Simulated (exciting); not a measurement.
# X-ray absorption near the S K edge of SF₆: the core exciton

SF₆ (space group Im3̄m, No. 229), with a = 5.747 Å. The absorbing S atom has six F at 1.58 Å as nearest neighbours. The S K edge comes from the Bethe–Salpeter equation on LDA bands in exciting, an all-electron program, with 33 empty bands on 3 × 3 × 3 k-points and a Lorentzian half width of 0.45 eV. The legend names which part of the interaction between the excited electron and the core hole is kept.

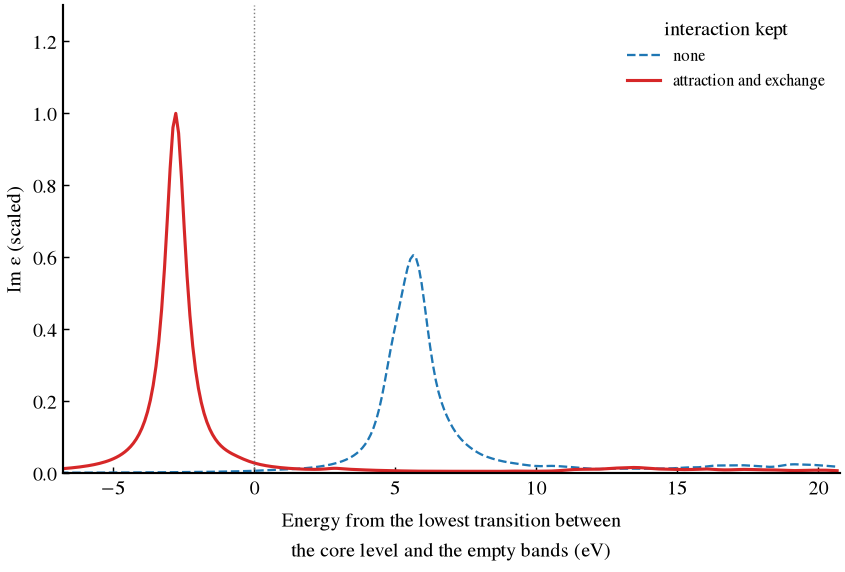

In the range drawn the curve without any interaction is highest at 5.6 eV, the one with the full interaction at −2.8 eV. Of the absorption drawn, the part below 3 eV rises from 4 to 90 %: the attraction between the electron and the hole moves weight down. The maximum at −2.8 eV lies under the onset: there the electron is bound to the core hole. On 27 k-points such energies aren't converged. Leaving out the exchange part of the interaction changes the curve by at most 2 % of its height. Small wiggles at higher energy come partly from the coarse mesh. Absolute edge energies aren't given, since Kohn–Sham levels miss them by far. The run says nothing on whether this crystal structure is the stable one.

Values given without a source come from calculations.

Wall times in the study that this comes from, which may hold more runs than are used here (exciting, LDA, LAPW, SF6, 7 atoms, k-mesh 3×3×3), on shared hosts:

| run | empty bands | hardware | runs | wall time |
| --- | --- | --- | --- | --- |
| SCF | – | 2 MPI ranks of Arm Neoverse V1 | 2 | 76 to 81 s each |
| core-level BSE | 33 | 2 MPI ranks of Arm Neoverse V1 | 1 | 20 min |
| independent-particle core spectrum, from stored matrix elements | 33 | 2 threads of Arm Neoverse V1 | 1 | 1.5 s |
| core-level BSE without exchange, from stored matrix elements | 33 | 2 threads of Arm Neoverse V1 | 1 | 7.5 s |

Each time is that of one step. Some steps read the files of earlier runs, which need not all be listed here.
